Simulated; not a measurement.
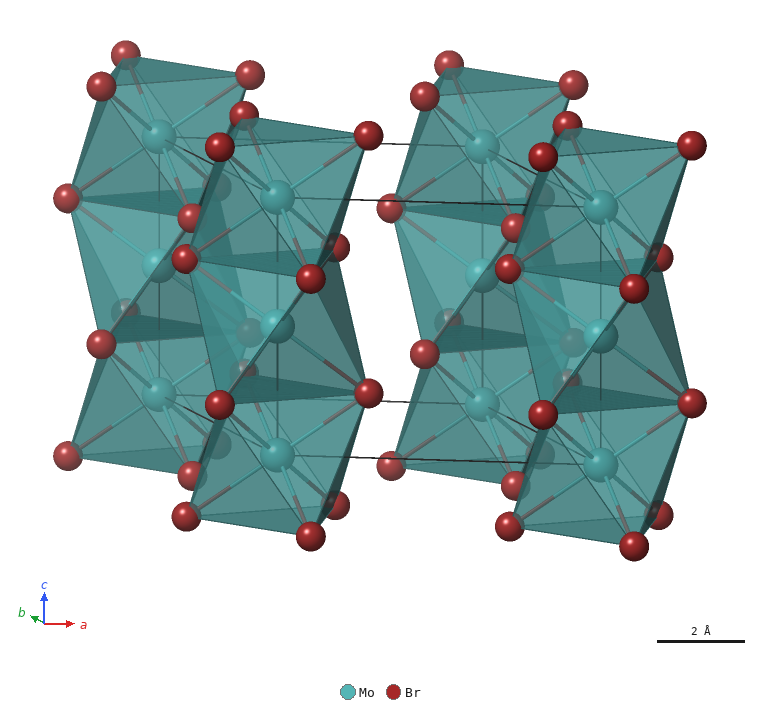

Figure 1. The structure (polyhedral view of the cell of the calculation, seen slightly off an axis; polyhedra are completed across the faces of the cell).

# MoBr3: single-point calculation

- system: MoBr3 (8 atoms in the cell)
- method: DFT PBE, scalar-relativistic, plane waves, PAW, spin-polarised

The structure derives from a Materials Project entry. It belongs to a series of runs on one base structure; here: structure listed in a database for this formula (P6_3/mcm, No. 193). Figures and captions count atoms from 1; the log counts them from 0 in places.

## Input
```yaml
crystal:
  lattice:
    - [7.5259001791, 0.0, 0.0]
    - [-3.7629500896, 6.5176207415, 0.0]
    - [0.0, 0.0, 6.047067]
  atoms:
    - { symbol: Mo, position: [0.0, 0.0, 0.0], spin: 1.0 }
    - { symbol: Mo, position: [0.0, 0.0, 0.5], spin: 1.0 }
    - { symbol: Br, position: [0.281341, 0.281341, 0.75] }
    - { symbol: Br, position: [0.718659, 0.0, 0.75] }
    - { symbol: Br, position: [0.718659, 0.718659, 0.25] }
    - { symbol: Br, position: [0.281341, 0.0, 0.25] }
    - { symbol: Br, position: [0.0, 0.281341, 0.25] }
    - { symbol: Br, position: [0.0, 0.718659, 0.75] }
basis:
  ecutwfc: 420
kpoints:
  mp_grid: { grid: [3, 3, 4] }
hamiltonian:
  xc: pbe
scf:
  occupations: { method: gaussian, width: 0.1 }
  lower_state_search: "off"
output:
  forces: true
  stress: true
  eigenvalues: true
  populations: true
magnetization:
  spin_polarized: true
```

Hardware: 1 thread of Intel Xeon (Granite Rapids), 192 GiB of memory available, shared host.

Command:
```bash
dft run input.yaml --threads 1 --pin off --max-ram 2560MiB --backend cpu --events-out ev --progress --plain --runs-dir out
```

## What the program printed
```
Engine: dft, x86_64-unknown-linux-gnu
Pseudopotentials: kind: paw
Pseudopotential: Mo, paw, valence charge 14, recommended cutoff 420 eV (normal), Mo.paw
Pseudopotential: Br, paw, valence charge 7, recommended cutoff 420 eV (normal), Br.paw
Functional definition: PBE
  parameter kappa = 0.804
  parameter beta = 0.06672455060314922
  exchange = pbe_x(kappa = kappa, mu = beta*pi^2/3)
  correlation = pbe_c(beta = beta)
Crystal: 8 atoms, lattice volume = 296.614 Å³
Basis set: ecut = 420 eV, 5793 PW (Γ), exchange–correlation on 108×108×90 points (8 copies of the dense FFT grid, shifted against one another)
Bands: 44, of which v1, the nominal top of the filled ones, is band 35 counted from 1 (34 counted from 0)
Symmetry: 24 space group operations
Space group: P63/mcm (ITA 193), of the structure as read, at distance tolerance 6.7e-5 Å
Magnetic group: BNS 193.253 (UNI 1483), of the structure as read, at distance tolerance 6.7e-5 Å
k-points: 9 of 36
Non-local potential: Mo, projectors of the file, l = 0: 3, l = 1: 2, l = 2: 2, l = 3: 1
Non-local potential: Br, projectors of the file, l = 0: 2, l = 1: 2, l = 2: 2
PAW form: soft (Blöchl's): semilocal exchange-correlation on the pseudo side does not see the compensation charge
PAW one-centre angular grid: Mo, 590 points (default); XC on 64 Gauss nodes
PAW one-centre angular grid: Br, 110 points (default); XC on 64 Gauss nodes
Initial density: superposition of atomic densities (chi_scale 0.1, normalization cell, long waves kept (reshape's long-wave potential 0.06 eV rms))
Starting moments: Σ|m| = 2 μB on 2 of 8 sites
Initial wavefunctions: pseudopotential atomic-orbital guess
Functional: x = pbe(κ = 0.804, μ = 0.2195149727645171), c = pbe(β = 0.06672455060314922)
SCF iter   1: F=—  HF=-26615.537317 eV  |F-HF|=—  |Δ(HF+E_count)|=         —  Δρ=1.96e-2 (↑1.96e-2 ↓1.81e-2)  dr2=2.99e0  dr2_m=5.43e-1  M=3.723 μB ∫|m|=3.781 μB  β_m=1.00  ethr=3.10e-3  ⟨swp⟩=9.1  Hψ=3507  notcnv=0
preconditioner: auto → none  [metal: Δε(μ)=0.027 eV  Ē_g=8.380 eV  σ=0.100 eV  W_gap=0.15  n_scr=46 (ndim 8)  ℏωp=15.8 eV  f_vac=0.218  D(μ)=7.54/eV (n_scr^D=46)  sad-step TF]
SCF iter   2: F=—  HF=-26616.024939 eV  |F-HF|=—  |Δ(HF+E_count)|=   4.88e-1  Δρ=1.09e-2 (↑1.09e-2 ↓1.05e-2)  dr2=1.72e0  dr2_m=7.89e-2  M=4.485 μB ∫|m|=4.571 μB  β_m=1.00  ethr=3.10e-3  ⟨swp⟩=2.5  Hψ=1346  notcnv=0  defer=32
preconditioner: auto → Resta (q_TF=auto, 2.145 Å⁻¹)  ε∞=4.5  [insulator: Δε(μ)=0.222 eV  Ē_g=8.479 eV  σ=0.100 eV  W_gap=0.87  n_scr=46 (ndim 8)  ℏωp=15.8 eV  f_vac=0.213  D(μ)=0.47/eV (n_scr^D=0)  ε∞_Penn≈4.5]
spin=Collinear: Resta preconditioning applied to the charge; magnetization (m = ρ↑ − ρ↓) channel mixes plain (no charge-response kernel on spin).
SCF iter   3: F=—  HF=-26615.716391 eV  |F-HF|=—  |Δ(HF+E_count)|=   3.09e-1  Δρ=3.08e-3 (↑3.08e-3 ↓2.19e-3)  dr2=2.52e-1  dr2_m=5.38e-3  M=4.500 μB ∫|m|=4.669 μB  β_m=1.00  ethr=2.45e-3  ⟨swp⟩=2.0  Hψ=1264  notcnv=0  defer=34
SCF iter   4: F=—  HF=-26615.702682 eV  |F-HF|=—  |Δ(HF+E_count)|=   1.37e-2  Δρ=1.73e-3 (↑1.73e-3 ↓1.63e-3)  dr2=6.61e-2  dr2_m=5.21e-4  M=4.500 μB ∫|m|=4.698 μB  β_m=1.00  ethr=3.59e-4  ⟨swp⟩=2.1  Hψ=1067  notcnv=0  defer=34
SCF iter   5: F=—  HF=-26615.713031 eV  |F-HF|=—  |Δ(HF+E_count)|=   1.03e-2  Δρ=9.61e-4 (↑9.35e-4 ↓9.61e-4)  dr2=2.06e-2  dr2_m=4.98e-5  M=4.500 μB ∫|m|=4.707 μB  β_m=0.30  ethr=9.45e-5  ⟨swp⟩=1.4  Hψ=970  notcnv=0  defer=34
Mixer restart at iter 5: flushing history
spin-set hold released at iteration 5 (site moments contracting): the magnetisation degrees of freedom join the quasi-Newton model from the next iteration; the mixer history was flushed
SCF iter   6: F=—  HF=-26615.721949 eV  |F-HF|=—  |Δ(HF+E_count)|=   8.92e-3  Δρ=7.15e-4 (↑7.04e-4 ↓7.15e-4)  dr2=1.33e-2  dr2_m=2.99e-5  M=4.500 μB ∫|m|=4.709 μB  β_m=0.65  ethr=2.95e-5  ⟨swp⟩=1.0  Hψ=767  notcnv=0  defer=34
SCF iter   7: F=—  HF=-26615.733350 eV  |F-HF|=—  |Δ(HF+E_count)|=   1.14e-2  Δρ=3.36e-4 (↑3.05e-4 ↓3.36e-4)  dr2=2.54e-3  dr2_m=5.78e-6  M=4.500 μB ∫|m|=4.713 μB  β_m=0.62  ethr=1.90e-5  ⟨swp⟩=2.4  Hψ=1216  notcnv=0  defer=34
SCF iter   8: F=—  HF=-26615.733761 eV  |F-HF|=—  |Δ(HF+E_count)|=   4.11e-4  Δρ=1.16e-4 (↑1.16e-4 ↓9.95e-5)  dr2=3.30e-4  dr2_m=2.42e-6  M=4.500 μB ∫|m|=4.715 μB  β_m=0.81  ethr=3.63e-6  ⟨swp⟩=2.5  Hψ=1187  notcnv=0  defer=34
SCF iter   9: F=—  HF=-26615.734204 eV  |F-HF|=—  |Δ(HF+E_count)|=   4.43e-4  Δρ=2.62e-5 (↑2.62e-5 ↓1.91e-5)  dr2=1.26e-5  dr2_m=2.21e-7  M=4.500 μB ∫|m|=4.715 μB  β_m=0.91  ethr=4.72e-7  ⟨swp⟩=2.0  Hψ=1135  notcnv=0  defer=34
SCF iter  10: F=—  HF=-26615.734134 eV  |F-HF|=—  |Δ(HF+E_count)|=   6.93e-5  Δρ=6.23e-6 (↑6.23e-6 ↓5.85e-6)  dr2=8.72e-7  dr2_m=1.35e-8  M=4.500 μB ∫|m|=4.715 μB  β_m=0.95  ethr=1.81e-8  ⟨swp⟩=2.1  Hψ=1147  notcnv=0  defer=34
SCF iter  11: F=-26615.734137 eV  HF=-26615.734137 eV  |F-HF|=9.46e-8  |Δ(HF+E_count)|=   3.04e-6  Δρ=1.68e-6 (↑1.68e-6 ↓1.18e-6)  dr2=4.36e-8  dr2_m=8.72e-10  M=4.500 μB ∫|m|=4.715 μB  ethr=1.43e-10  ⟨swp⟩=12.3  Hψ=3881  notcnv=0
SCF 1 converged in 11 iterations: F = -26615.734137 eV  dr2 = 4.36e-8
  greatest PAW one-centre occupation: 0.998 electrons in one spin orbital (limit 2), on the Mo atom at site 0 (counted from 0), in its partial waves of l = 0
```

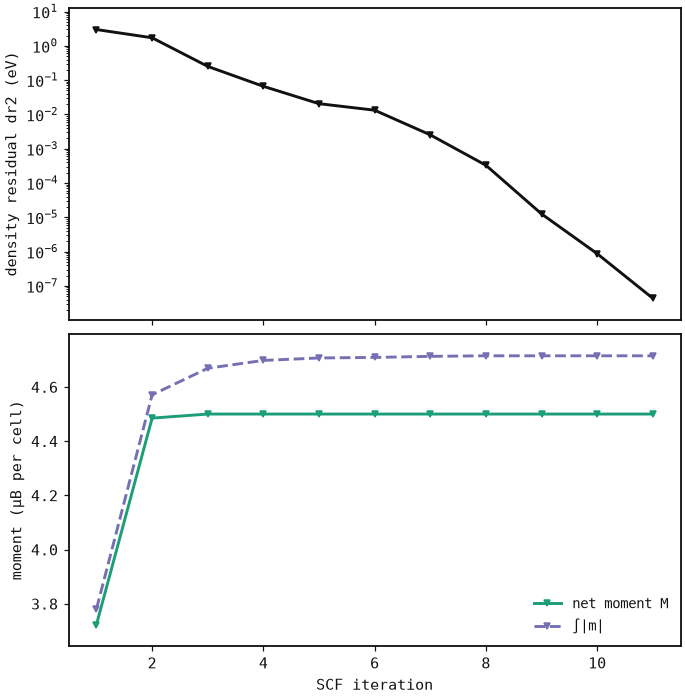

Figure 2. Convergence of the self-consistent field: density residual dr2 and magnetic moment against the SCF iteration. The residual falls at every step. The net moment goes from 3.7 to 4.5 μB per cell.

```
SCF converged after 11 iterations
Magnetization: 4.5000 μB (37.2500 up, 32.7500 down)
Absolute magnetization: 4.7052 μB (∫|ρ↑−ρ↓|, with the PAW one-centre terms)
Spin contamination: 0.0251 ħ² per cell (⟨S²⟩ above its minimum at these occupations)
Per-site moments (μB) at R_I (Å): [(1.5983049627972241, 1.073180846473529), (1.5983049627972237, 1.073180846473529), (0.03536999395976726, 1.0731808464735293), (0.03536999395976729, 1.073180846473529), (0.03536999395976724, 1.073180846473529), (0.035369993959767344, 1.0731808464735293), (0.03536999395976745, 1.0731808464735295), (0.03536999395976731, 1.073180846473529)]
Free energy (F): -26615.734137 eV
Harris-Foulkes:  -26615.734137 eV  (|F-HF|=9.46e-8)
Internal energy: -26615.734137 eV  (E = F + TS)
E sigma→0 (E₀):  -26615.734137 eV
Entropy (-TS):   -0.000000 eV (-0.000 meV/atom)
Fermi energy:    3.171381 eV
--- Per-component energies (eV) ---
  E_band       = -771.071284
  E_kinetic    = 1675.245189
  E_local      = -7239.555837  (includes V_loc(G=0)·N_el)
  E_nonlocal   = 710.928231
  E_hartree    = 2756.358186
  E_xc         = -1947.686448
  E_vxc        = -1071.048263  (∫ρ·V_xc dr)
  E_paw        = -19884.355889  (= ΣΔE_a)
  E_vpaw       = -359.352200  (= ΣTr[D̂ρ^β])
  E_aug_tail   = 0.000078  (compensation charges beyond the density's cutoff)
  E_ewald      = -2686.667647
  E_smearing   = -0.000000  (= −TS)
  E_closure    = 0.000000  (closes the sum)
  Σ components = -26615.734137   (vs F -26615.734137, Δ=0.00e0)
--- Forces (eV/Å), atoms counted from 1 ---
  atom   1  Mo     0.00000000     0.00000000     0.00000000
  atom   2  Mo     0.00000000     0.00000000     0.00000000
  atom   3  Br    -0.05547398    -0.09608375     0.00000000
  atom   4  Br     0.11094796     0.00000000     0.00000000
  atom   5  Br     0.05547398     0.09608375     0.00000000
  atom   6  Br    -0.11094796    -0.00000000     0.00000000
  atom   7  Br     0.05547398    -0.09608375     0.00000000
  atom   8  Br    -0.05547398     0.09608375     0.00000000
  max |Σ_I F_I| component: 1.39e-17 eV/Å
--- Stress (GPa, compression-positive) ---
       -0.367167      -0.000000       0.000000
        0.000000      -0.367167       0.000000
        0.000000       0.000000      -0.316477
  P = ⅓ Tr σ = -0.3503 GPa (-3.503 kbar)
--- Band table (eV; the first three rows and the last of 18) ---
  k-point 0 ↑: bands = ["-58.8570", "-58.8230", "-33.1250", "-33.0441", "-33.0441", "-32.9942", "-32.9942", "-32.7366", "-12.6222", "-12.0573", "-12.0573", "-12.0152", "-12.0152", "-11.8948", "-2.7909", "-2.2287", "-2.0626", "-2.0626", "-0.9776", "-0.9776", "-0.8330", "-0.6923", "-0.6923", "-0.5414", "-0.5414", "-0.3684", "-0.3684", "0.1541", "0.7571", "0.7571", "0.9095", "1.1488", "1.1597", "2.3901", "2.3901", "2.8347", "2.8347", "4.5443", "4.5443", "4.5851", "5.3998", "5.3998", "6.6194", "8.5247"]
  k-point 1 ↑: bands = ["-58.8521", "-58.8280", "-33.0695", "-33.0369", "-33.0369", "-33.0015", "-33.0015", "-32.7949", "-12.5230", "-12.0496", "-12.0496", "-12.0199", "-12.0199", "-12.0100", "-2.5309", "-1.9588", "-1.8712", "-1.8712", "-1.1702", "-1.1702", "-1.1397", "-1.1397", "-1.0462", "-0.6766", "-0.6766", "0.1105", "0.1105", "0.1505", "0.2784", "0.8984", "0.8984", "0.9764", "1.7172", "2.4243", "2.4243", "2.7820", "2.7820", "3.8798", "4.7883", "4.7883", "5.3996", "5.3996", "7.2402", "8.5543"]
  k-point 2 ↑: bands = ["-58.8400", "-58.8400", "-33.0192", "-33.0192", "-33.0192", "-33.0192", "-32.9335", "-32.9335", "-12.2744", "-12.2744", "-12.0333", "-12.0333", "-12.0333", "-12.0333", "-1.9446", "-1.9446", "-1.4024", "-1.4024", "-1.4024", "-1.4024", "-1.2554", "-1.2554", "-1.2554", "-1.2554", "-0.8560", "-0.8560", "0.6040", "0.6040", "0.7549", "0.7549", "0.7549", "0.7549", "2.5846", "2.5846", "2.5846", "2.5846", "2.6480", "2.6480", "5.2377", "5.2377", "5.2377", "5.2377", "8.3542", "8.3542"]
  k-point 8 ↓: bands = ["-57.6305", "-57.6305", "-31.8461", "-31.8461", "-31.5563", "-31.5563", "-31.5563", "-31.5563", "-12.1979", "-12.1979", "-12.0009", "-12.0009", "-12.0009", "-12.0009", "-1.7868", "-1.7868", "-1.2508", "-1.2508", "-1.2508", "-1.2508", "-0.9021", "-0.9021", "-0.9021", "-0.9021", "-0.4939", "-0.4939", "0.8580", "0.8580", "0.8580", "0.8580", "0.9574", "0.9574", "3.6102", "3.6102", "4.2237", "4.2237", "4.2237", "4.2237", "5.5402", "5.5402", "5.5402", "5.5402", "8.7262", "8.7262"]
--- Löwdin populations: 8 sites ---
  site symbol       q [e]    m [muB]
     0     Mo     13.4872     2.0270
     1     Mo     13.4872     2.0270
     2     Br      7.1130     0.0629
     3     Br      7.1130     0.0629
     4     Br      7.1130     0.0629
     5     Br      7.1130     0.0629
     6     Br      7.1130     0.0629
     7     Br      7.1130     0.0629
  spilling = 0.004966 (of n_electrons = 70.000000)
```

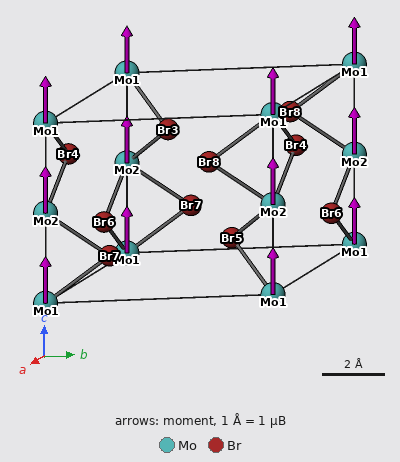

Figure 3. Magnetic moments of the sites as pink arrows (ball-and-stick view of the cell of the calculation, seen slightly off an axis; atoms are numbered from 1 in the order of the input); small moments hardly show. The run is collinear, so the axis drawn is arbitrary. Site moments: Mo1, Mo2 (1.60 μB). They are counted near the atoms and needn't add up to the moment of the cell.

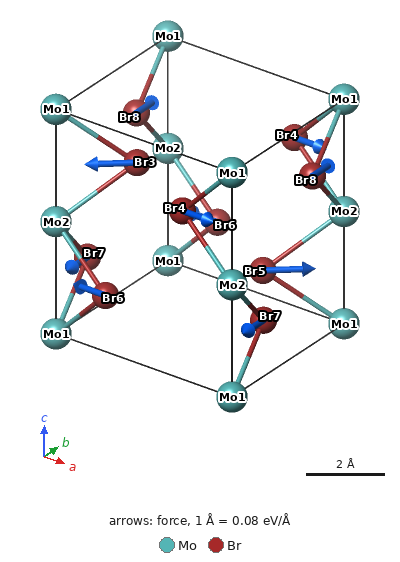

Figure 4. Forces on the atoms as blue arrows (ball-and-stick view of the cell of the calculation, seen slightly off an axis; atoms are numbered from 1 in the order of the input). The largest act on all 6 Br atoms (0.11 eV/Å). The geometry is not a stationary point of this energy.

## Key numbers

```csv
quantity,value
outcome,converged
space group (tolerance 0.01 Å),P6₃/mcm (193)
electrons treated,70
free energy,−26615.7341 eV
Fermi energy,3.171 eV
gap on the k-point mesh,none (metallic)
net moment of the cell,4.50 μB
integrated absolute moment,4.71 μB
pressure,−0.35 GPa
largest force (length of the vector),0.111 eV/Å
wall time,10 s
peak memory,0.7 GiB
```
